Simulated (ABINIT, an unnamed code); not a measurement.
# A GW chain in ABINIT: K2Te (Fm-3m), part 2 of 3

Aim: the G0W0 gap of K2Te (Fm-3m) on LDA, step by step.

ABINIT 10.8.3; LDA and many-body steps on it, plane waves. Known limits of the many-body steps: not at the basis limit; exchange with frozen shells missing; no spin-orbit coupling; coarse k mesh.

So far. Step 2 (Ground state): The gap is indirect, with the least direct gap 0.06 eV higher.

The database entry behind the starting cell differs from later determinations by our own check (0.1 to 0.3 % short, probably kX units), so it need not match the best structure at ambient conditions.

## Step 3: Bands along the symmetry lines

Level of this step: DFT, LDA, plane waves, norm-conserving pseudopotentials (ABINIT).

The cheap functional maps the bands first; the places of the edges decide which points the dearer methods must see.

run.abi reads:

```
acell 3*1.0 Angstrom
rprim 
  0.000000000000 4.076000000000 4.076000000000
  4.076000000000 0.000000000000 4.076000000000
  4.076000000000 4.076000000000 0.000000000000
ntypat 2
znucl 19 52
natom 3
typat 1 1 2
xred 
  0.250000000000 0.250000000000 0.250000000000
  0.750000000000 0.750000000000 0.750000000000
  0.000000000000 0.000000000000 0.000000000000
pp_dirpath "pseudos"
pseudos "K.upf, Te.upf"
ecut 34
iscf -2
irdden 1
kptopt 0
nkpt 50
kpt 
  0.00000000 0.00000000 0.00000000
  0.06250000 0.00000000 0.06250000
  0.12500000 0.00000000 0.12500000
  0.18750000 0.00000000 0.18750000
  0.25000000 0.00000000 0.25000000
  0.31250000 0.00000000 0.31250000
  0.37500000 0.00000000 0.37500000
  0.43750000 0.00000000 0.43750000
  0.50000000 0.00000000 0.50000000
  0.51562500 0.03125000 0.51562500
  0.53125000 0.06250000 0.53125000
  0.54687500 0.09375000 0.54687500
  0.56250000 0.12500000 0.56250000
  0.57812500 0.15625000 0.57812500
  0.59375000 0.18750000 0.59375000
  0.60937500 0.21875000 0.60937500
  0.62500000 0.25000000 0.62500000
  0.37500000 0.37500000 0.75000000
  0.32812500 0.32812500 0.65625000
  0.28125000 0.28125000 0.56250000
  0.23437500 0.23437500 0.46875000
  0.18750000 0.18750000 0.37500000
  0.14062500 0.14062500 0.28125000
  0.09375000 0.09375000 0.18750000
  0.04687500 0.04687500 0.09375000
  0.00000000 0.00000000 0.00000000
  0.06250000 0.06250000 0.06250000
  0.12500000 0.12500000 0.12500000
  0.18750000 0.18750000 0.18750000
  0.25000000 0.25000000 0.25000000
  0.31250000 0.31250000 0.31250000
  0.37500000 0.37500000 0.37500000
  0.43750000 0.43750000 0.43750000
  0.50000000 0.50000000 0.50000000
  0.50000000 0.46875000 0.53125000
  0.50000000 0.43750000 0.56250000
  0.50000000 0.40625000 0.59375000
  0.50000000 0.37500000 0.62500000
  0.50000000 0.34375000 0.65625000
  0.50000000 0.31250000 0.68750000
  0.50000000 0.28125000 0.71875000
  0.50000000 0.25000000 0.75000000
  0.50000000 0.21875000 0.71875000
  0.50000000 0.18750000 0.68750000
  0.50000000 0.15625000 0.65625000
  0.50000000 0.12500000 0.62500000
  0.50000000 0.09375000 0.59375000
  0.50000000 0.06250000 0.56250000
  0.50000000 0.03125000 0.53125000
  0.50000000 0.00000000 0.50000000
istwfk *1
nband 24
nbdbuf 2
tolwfr 1e-08
nstep 40
prtwf 0
prtvol 0
indata_prefix "in"
outdata_prefix "out"
tmpdata_prefix "tmp"
```

On the command line:

```console
$ OMP_NUM_THREADS=1 mpirun -n 4 abinit run.abi > log
```

Numbers of over 12 decimals in the logs are rounded to 6 here.

What it wrote:

```text
.Version 10.8.3 of ABINIT. v10.8.2 released Aug 2026.

 Symmetries : space group Fm -3 m (#225); Bravais cF (face-center cubic)
[... echo of the input left out ...]
== DATASET  1 ==================================================================
-   mpi_nproc: 4, omp_nthreads: 1 (-1 if OMP is not activated)

--- !DatasetInfo
iteration_state: {dtset: 1, }
dimensions: {natom: 3, nkpt: 50, mband: 24, nsppol: 1, nspinor: 1, nspden: 1, mpw: 8694, }
cutoff_energies: {ecut:  34.0, pawecutdg:  -1.0, }
electrons: {nelect:   3.40000000E+01, charge:   0.00000000E+00, occopt:   1.00000000E+00, tsmear:   1.00000000E-02, }

 Real(R)+Recip(G) space primitive vectors, cartesian coordinates (Bohr,Bohr^-1):
 R(1)=  0.0000000  7.7025237  7.7025237  G(1)= -0.0649138  0.0649138  0.0649138
 R(2)=  7.7025237  0.0000000  7.7025237  G(2)=  0.0649138 -0.0649138  0.0649138
 R(3)=  7.7025237  7.7025237  0.0000000  G(3)=  0.0649138  0.0649138 -0.0649138
 Unit cell volume ucvol=  9.1396407E+02 bohr^3
 Angles (23,13,12)=  6.00000000E+01  6.00000000E+01  6.00000000E+01 degrees

 getcut: wavevector=  0.0000  0.0000  0.0000  ngfft=  60  60  60
         ecut(hartree)=     34.000   => boxcut(ratio)=   2.09845

--- Pseudopotential description ------------------------------------------------
- K Generated using ONCVPSP code by D. R. Hamann
- 19.00000   9.00000  180309                  znucl, zion, pspdat
12 -1012 2 -1 2170                            pspcod,pspxc,lmax,lloc,mmax
     nproj     2     2     2
  pspatm : epsatm=    8.21740868
         --- l  ekb(1:nproj) -->
             0   10.940065    0.829722
             1    4.437415    0.568178
             2   -3.386874   -1.066382
 pspatm: atomic psp has been read  and splines computed

- Te Generated using ONCVPSP code by D. R. Hamann
- 52.00000  16.00000  180309                  znucl, zion, pspdat
12 -1012 2 -1 1278                            pspcod,pspxc,lmax,lloc,mmax
     nproj     2     2     2
  pspatm : epsatm=   36.15519577
         --- l  ekb(1:nproj) -->
[...]
pspatm: atomic psp has been read  and splines computed

--------------------------------------------------------------------------------

================================================================================
 prteigrs : about to open file out_EIG
 Non-SCF case, kpt    1 (  0.00000  0.00000  0.00000), residuals and eigenvalues=
  2.16E-09  4.57E-09  5.20E-09  2.32E-09  9.45E-09  7.92E-09  5.97E-09  2.50E-09
  7.69E-09  9.23E-09  5.14E-09  4.79E-09  7.17E-09  7.35E-09  4.20E-09  6.70E-09
  6.86E-09  4.23E-09  5.15E-09  6.65E-09  6.41E-09  7.84E-09  8.04E-09  6.70E-09
 -1.2253E+00 -1.2253E+00 -1.2253E+00 -1.2252E+00 -1.2252E+00 -1.0425E+00
 -1.0414E+00 -4.4508E-01 -4.4508E-01 -4.4508E-01 -4.4091E-01 -4.4091E-01
 -4.4091E-01 -2.8659E-01  2.8780E-02  2.8780E-02  2.8780E-02  1.0301E-01
[...]
Non-SCF case, kpt    2 (  0.06250  0.00000  0.06250), residuals and eigenvalues=
[...]
Non-SCF case, kpt    3 (  0.12500  0.00000  0.12500), residuals and eigenvalues=
[...]
Non-SCF case, kpt   49 (  0.50000  0.03125  0.53125), residuals and eigenvalues=
[...]
Non-SCF case, kpt   50 (  0.50000  0.00000  0.50000), residuals and eigenvalues=
[...]
-4.3975E-01 -2.8028E-01  7.4977E-04  3.0105E-02  3.0105E-02  1.4063E-01
  1.8288E-01  2.4614E-01  2.5947E-01  2.6898E-01  2.6898E-01  2.8374E-01

--- !ResultsGS
iteration_state: {dtset: 1, }
comment   : Summary of ground state results
lattice_vectors:
- [  0.0000000,   7.7025237,   7.7025237, ]
- [  7.7025237,   0.0000000,   7.7025237, ]
- [  7.7025237,   7.7025237,   0.0000000, ]
lattice_lengths: [  10.89301,   10.89301,   10.89301, ]
lattice_angles: [ 60.000,  60.000,  60.000, ] # degrees, (23, 13, 12)
lattice_volume:   9.1396407E+02
convergence: {deltae:  0.000E+00, res2:  0.000E+00, residm:  9.996E-09, diffor:  0.000E+00, }
etotal    :  -1.64586413E+02
entropy   :   0.00000000E+00
fermie    :   3.09323110E-02
cartesian_stress_tensor: null
pressure_GPa: null
xred      :
- [  2.5000E-01,   2.5000E-01,   2.5000E-01,  K]
- [  7.5000E-01,   7.5000E-01,   7.5000E-01,  K]
- [  0.0000E+00,   0.0000E+00,   0.0000E+00, Te]
cartesian_forces: null
force_length_stats: {min: null, max: null, mean: null, }

 Integrated electronic density in atomic spheres:
 ------------------------------------------------
 Atom  Sphere_radius  Integrated_density
[...]
================================================================================

 ----iterations are completed or convergence reached----

 Mean square residual over all n,k,spin=   60.902E-10; max=  99.962E-10
 reduced coordinates (array xred) for    3 atoms
[...]
0.750000000000      0.750000000000      0.750000000000
       0.000000000000      0.000000000000      0.000000000000

 cartesian coordinates (angstrom) at end:
    1      2.038000     2.038000     2.038000
    2      6.114000     6.114000     6.114000
    3      0.000000     0.000000     0.000000
 length scales=  1.889726125908  1.889726125908  1.889726125908 bohr
              =  1.000000000000  1.000000000000  1.000000000000 angstroms
 prteigrs : about to open file out_EIG
 Eigenvalues (hartree) for nkpt=  50  k points:
 kpt#   1, nband= 24, wtk=  1.00000, kpt=  0.0000  0.0000  0.0000 (reduced coord)
[...]
kpt#   2, nband= 24, wtk=  1.00000, kpt=  0.0625  0.0000  0.0625 (reduced coord)
[...]
kpt#   3, nband= 24, wtk=  1.00000, kpt=  0.1250  0.0000  0.1250 (reduced coord)
[...]
kpt#  49, nband= 24, wtk=  1.00000, kpt=  0.5000  0.0313  0.5313 (reduced coord)
[...]
kpt#  50, nband= 24, wtk=  1.00000, kpt=  0.5000  0.0000  0.5000 (reduced coord)
[...]
-0.44611   -0.44611   -0.44026   -0.44026   -0.43975   -0.28028    0.00075    0.03011
   0.03011    0.14063    0.18288    0.24614    0.25947    0.26898    0.26898    0.28374

== END DATASET(S) ==============================================================
================================================================================

 -outvars: echo values of variables after computation  --------
            nband          24
             nkpt          50
          spgroup         225
 [... the other variables as echoed above ...]

 Calculation completed.
```

This step gave:

| Quantity | Value |
| --- | --- |
| gap | 1.961 eV |
| k of the valence top | 0.2812, 0.2812, 0.5625 |
| k of the conduction bottom | 0, 0, 0 |
| least direct gap | 2.020 eV |

The gap is 1.961 eV, as in the run before at this level.

The electronic bands at the labelled points (eV, zero at the top of the highest filled band):

```
    point  band 14  band 15  band 16  band 17  band 18  band 19  band 20  band 21
        Γ    -8.64    -0.06    -0.06    -0.06     1.96     4.85     4.85     6.39
        X    -8.47    -0.82    -0.02    -0.02     2.98     4.13     5.86     6.22
        U    -8.47    -0.63    -0.29    -0.01     3.28     4.44     5.59     5.69
jump to K    -8.47    -0.63    -0.29    -0.01     3.28     4.44     5.59     5.69
        Γ    -8.64    -0.06    -0.06    -0.06     1.96     4.85     4.85     6.39
        L    -8.51    -0.75     0.00     0.00     3.78     4.49     4.87     4.87
        W    -8.47    -0.46    -0.46    -0.05     3.29     4.90     4.90     5.48
        X    -8.47    -0.82    -0.02    -0.02     2.98     4.13     5.86     6.22
```

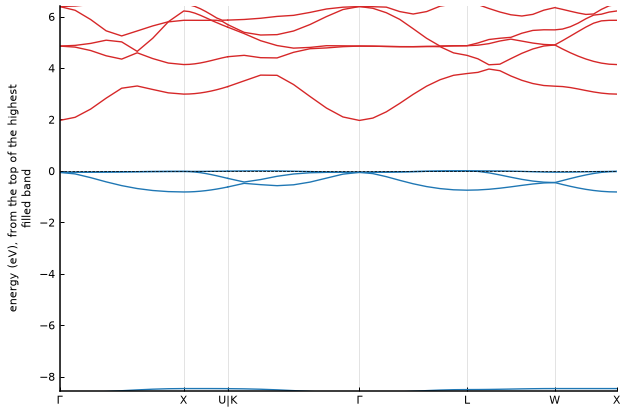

Electronic bands along the path; lines of filled and empty bands in two colours.

## Step 4: Empty states on the mesh, 2×2×2 mesh, 91 bands

The sums over transitions need many empty states on a uniform mesh; this step solves for them.

run.abi reads:

```
acell 3*1.0 Angstrom
rprim 
  0.000000000000 4.076000000000 4.076000000000
  4.076000000000 0.000000000000 4.076000000000
  4.076000000000 4.076000000000 0.000000000000
ntypat 2
znucl 19 52
natom 3
typat 1 1 2
xred 
  0.250000000000 0.250000000000 0.250000000000
  0.750000000000 0.750000000000 0.750000000000
  0.000000000000 0.000000000000 0.000000000000
pp_dirpath "pseudos"
pseudos "K.upf, Te.upf"
ecut 34
ngkpt 2 2 2
nshiftk 1
shiftk 0 0 0
kptopt 1
chksymbreak 0
iscf -2
irdden 1
istwfk *1
nband 91
nbdbuf 8
tolwfr 1e-09
nstep 60
prtvol 0
indata_prefix "in"
outdata_prefix "out"
tmpdata_prefix "tmp"
```

What it wrote:

```text
.Version 10.8.3 of ABINIT. v10.8.2 released Aug 2026.

 Symmetries : space group Fm -3 m (#225); Bravais cF (face-center cubic)
[... echo of the input left out ...]
== DATASET  1 ==================================================================
-   mpi_nproc: 4, omp_nthreads: 1 (-1 if OMP is not activated)
-    --> not optimal distribution: autoparal keyword recommended in input file <--

--- !DatasetInfo
iteration_state: {dtset: 1, }
dimensions: {natom: 3, nkpt: 3, mband: 91, nsppol: 1, nspinor: 1, nspden: 1, mpw: 8694, }
cutoff_energies: {ecut:  34.0, pawecutdg:  -1.0, }
electrons: {nelect:   3.40000000E+01, charge:   0.00000000E+00, occopt:   1.00000000E+00, tsmear:   1.00000000E-02, }

 Real(R)+Recip(G) space primitive vectors, cartesian coordinates (Bohr,Bohr^-1):
 R(1)=  0.0000000  7.7025237  7.7025237  G(1)= -0.0649138  0.0649138  0.0649138
 R(2)=  7.7025237  0.0000000  7.7025237  G(2)=  0.0649138 -0.0649138  0.0649138
 R(3)=  7.7025237  7.7025237  0.0000000  G(3)=  0.0649138  0.0649138 -0.0649138
 Unit cell volume ucvol=  9.1396407E+02 bohr^3
 Angles (23,13,12)=  6.00000000E+01  6.00000000E+01  6.00000000E+01 degrees

 getcut: wavevector=  0.0000  0.0000  0.0000  ngfft=  60  60  60
         ecut(hartree)=     34.000   => boxcut(ratio)=   2.09845

--- Pseudopotential description ------------------------------------------------
- K Generated using ONCVPSP code by D. R. Hamann
- 19.00000   9.00000  180309                  znucl, zion, pspdat
12 -1012 2 -1 2170                            pspcod,pspxc,lmax,lloc,mmax
     nproj     2     2     2
  pspatm : epsatm=    8.21740868
         --- l  ekb(1:nproj) -->
             0   10.940065    0.829722
             1    4.437415    0.568178
             2   -3.386874   -1.066382
 pspatm: atomic psp has been read  and splines computed

- Te Generated using ONCVPSP code by D. R. Hamann
- 52.00000  16.00000  180309                  znucl, zion, pspdat
12 -1012 2 -1 1278                            pspcod,pspxc,lmax,lloc,mmax
     nproj     2     2     2
  pspatm : epsatm=   36.15519577
         --- l  ekb(1:nproj) -->
[...]
pspatm: atomic psp has been read  and splines computed

--------------------------------------------------------------------------------

================================================================================
 prteigrs : about to open file out_EIG
 Non-SCF case, kpt    1 (  0.00000  0.00000  0.00000), residuals and eigenvalues=
  1.51E-10  1.21E-10  1.91E-10  1.26E-10  1.36E-10  2.06E-10  6.64E-10  2.18E-10
  2.99E-10  6.60E-10  8.17E-11  2.71E-10  5.71E-10  8.55E-10  7.16E-11  2.41E-10
  4.65E-10  1.81E-10  1.40E-10  3.53E-10  3.04E-10  4.98E-10  9.79E-10  2.35E-10
[...]
-1.2253E+00 -1.2253E+00 -1.2253E+00 -1.2252E+00 -1.2252E+00 -1.0425E+00
 -1.0414E+00 -4.4508E-01 -4.4508E-01 -4.4508E-01 -4.4091E-01 -4.4091E-01
 -4.4091E-01 -2.8659E-01  2.8780E-02  2.8780E-02  2.8780E-02  1.0301E-01
[...]
1.1264E+00  1.1264E+00  1.1558E+00  1.2063E+00  1.2531E+00  1.2531E+00
  1.2531E+00  1.2939E+00  1.2939E+00  1.2939E+00  1.3112E+00  1.3112E+00
  1.4003E+00
 prteigrs : prtvol=0 or 1, do not print more k-points.

--- !ResultsGS
iteration_state: {dtset: 1, }
comment   : Summary of ground state results
lattice_vectors:
- [  0.0000000,   7.7025237,   7.7025237, ]
- [  7.7025237,   0.0000000,   7.7025237, ]
- [  7.7025237,   7.7025237,   0.0000000, ]
lattice_lengths: [  10.89301,   10.89301,   10.89301, ]
lattice_angles: [ 60.000,  60.000,  60.000, ] # degrees, (23, 13, 12)
lattice_volume:   9.1396407E+02
convergence: {deltae:  0.000E+00, res2:  0.000E+00, residm:  9.986E-10, diffor:  0.000E+00, }
etotal    :  -1.64586413E+02
entropy   :   0.00000000E+00
fermie    :   3.09323110E-02
cartesian_stress_tensor: null
pressure_GPa: null
xred      :
- [  2.5000E-01,   2.5000E-01,   2.5000E-01,  K]
- [  7.5000E-01,   7.5000E-01,   7.5000E-01,  K]
- [  0.0000E+00,   0.0000E+00,   0.0000E+00, Te]
cartesian_forces: null
force_length_stats: {min: null, max: null, mean: null, }

 Integrated electronic density in atomic spheres:
 ------------------------------------------------
 Atom  Sphere_radius  Integrated_density
[...]
================================================================================

 ----iterations are completed or convergence reached----

 Mean square residual over all n,k,spin=   45.933E-11; max=  99.855E-11
 reduced coordinates (array xred) for    3 atoms
[...]
0.000000000000      0.000000000000      0.000000000000

 cartesian coordinates (angstrom) at end:
    1      2.038000     2.038000     2.038000
    2      6.114000     6.114000     6.114000
    3      0.000000     0.000000     0.000000
 length scales=  1.889726125908  1.889726125908  1.889726125908 bohr
              =  1.000000000000  1.000000000000  1.000000000000 angstroms
 prteigrs : about to open file out_EIG
 Eigenvalues (hartree) for nkpt=   3  k points:
 kpt#   1, nband= 91, wtk=  0.12500, kpt=  0.0000  0.0000  0.0000 (reduced coord)
[...]
1.04468    1.04468    1.04468    1.11165    1.11165    1.11165    1.12639    1.12639
   1.15578    1.20626    1.25310    1.25310    1.25310    1.29392    1.29392    1.29392
   1.31120    1.31120    1.40029
 prteigrs : prtvol=0 or 1, do not print more k-points.

== END DATASET(S) ==============================================================
================================================================================

 -outvars: echo values of variables after computation  --------
            nband          91
             nkpt           3
          spgroup         225
 [... the other variables as echoed above ...]

 Calculation completed.
```

This step gave:

```yaml
gap: 1.961 eV
k_of_the_valence_top: 0.5, 0, 0
k_of_the_conduction_bottom: 0, 0, 0
least_direct_gap: 2.020 eV
k_points_computed: 3
lowest_point_of_the_top_converged_band_above_the_valence_top: 31.90 eV
```

On this mesh the gap is 1.961 eV.

## Step 5: Screening, 2×2×2 mesh, 83 bands, screening to 98 eV

The RPA dielectric matrix is built and inverted for each q.

This step: RPA screening on LDA, plane waves, norm-conserving pseudopotentials.

Edit run.abi of step 4 so:

```diff
@@ -21,10 +21,11 @@
 chksymbreak 0
-iscf -2
-irdden 1
 istwfk *1
-nband 91
-nbdbuf 8
-tolwfr 1e-09
-nstep 60
-prtvol 0
+occopt 1
+irdwfk 1
+optdriver 3
+nband 83
+ecuteps 3.6
+inclvkb 2
+awtr 1
+symchi 1
 indata_prefix "in"
```

What it wrote:

```text
.Version 10.8.3 of ABINIT. v10.8.2 released Aug 2026.

 Symmetries : space group Fm -3 m (#225); Bravais cF (face-center cubic)
[... echo of the input left out ...]
== DATASET  1 ==================================================================
-   mpi_nproc: 4, omp_nthreads: 1 (-1 if OMP is not activated)

--- !DatasetInfo
iteration_state: {dtset: 1, }
dimensions: {natom: 3, nkpt: 3, mband: 83, nsppol: 1, nspinor: 1, nspden: 1, mpw: 8694, }
cutoff_energies: {ecut:  34.0, pawecutdg:  -1.0, }
electrons: {nelect:   3.40000000E+01, charge:   0.00000000E+00, occopt:   1.00000000E+00, tsmear:   1.00000000E-02, }

 SCREENING: Calculation of the susceptibility and dielectric matrices

 Based on a program developped by R.W. Godby, V. Olevano, G. Onida, and L. Reining.
 Incorporated in ABINIT by V. Olevano, G.-M. Rignanese, and M. Torrent.
.Using double precision arithmetic ; gwpc =  8

[... cell and pseudopotentials left out ...]
--------------------------------------------------------------------------------

 ==== K-mesh for the wavefunctions ====
 Number of points in the irreducible wedge :     3
[... list of points left out ...]
 Together with 48 symmetry operations and time-reversal symmetry
 yields     8 points in the full Brillouin Zone.

 ==== Q-mesh for the screening function ====
 Number of points in the irreducible wedge :     3
[... list of points left out ...]
 Together with 48 symmetry operations and time-reversal symmetry
 yields     8 points in the full Brillouin Zone.

 setmesh: FFT mesh size selected  =    40x   40x   40
          total number of points  =        64000

 vcoul_init : cutoff-mode = AUXILIARY_FUNCTION
 q-points for optical limit:   1
     1)      0.000010    0.000020    0.000030

- screening: taking advantage of time-reversal symmetry
- Maximum band index for partially occupied states nbvw = 17
- Remaining bands to be divided among processors   nbcw = 66
- Number of bands treated by each node ~16

 Number of electrons calculated from density =   34.0000; Expected =   34.0000
 average of density, n =  0.037201
 r_s =    1.8583
 omega_plasma =   18.6050 [eV]

 calculating chi0 at frequencies [eV] :
  1    0.000000E+00    0.000000E+00
  2    0.000000E+00    1.860504E+01

--------------------------------------------------------------------------------
  q-point number  1        q = ( 0.000000, 0.000000, 0.000000) [r.l.u.]
--------------------------------------------------------------------------------
[... chi0 elements left out ...]
 For q-point:  0.000010 0.000020 0.000030
  dielectric constant =   5.1627
  dielectric constant without local fields =   6.3793

  Average fulfillment of the sum rule on Im[epsilon] for q-point    1 :     48.86  [%]
[... wings left out ...]
  q-point number  2        q = ( 0.500000, 0.000000, 0.000000) [r.l.u.]
--------------------------------------------------------------------------------
[... chi0 elements left out ...]
  Average fulfillment of the sum rule on Im[epsilon] for q-point    2 :     55.28  [%]

 [... 1 further q-points ...]
```

This step gave:

| Item | Value |
| --- | --- |
| ε∞ with local fields, on this mesh, along the program's q direction | 5.163 |
| the same without local fields | 6.379 |
| plasma frequency | 18.61 eV |
| plane waves in the screening matrix | 307 |

Local fields lower ε∞ by 19 %. On a Γ-centred mesh this coarse the value itself is usually too large, while a short band sum pulls it down.

(Part 2 of 3 ends here.)

[Paths, hosts, dates, memory and timing lines, banners, echoed tables and standing remarks are left out of the program output.]

[Logs are printed without paths, hosts, clocks, repeated set-up lines and the standing remarks that a program may print on its own settings, such as how far it seeks lower states.]

[Runs of the session that timed out or met a known fault of the program may be left out.]

[Hosts, paths, dates, database ids (printed as entryN), source tags and the programs' standing remarks are cut or masked in the printed files.]

[G0W0 gaps are taken among the corrected bands and points alone; a level outside them can change the order at an edge.]

[Where the unnamed code stands beside ABINIT at settings called matched, ABINIT's density can come from a denser mesh and the files from another edition; pairs whose starting gaps differed by over 0.03 eV were left out, so agreement reads better than it is.]
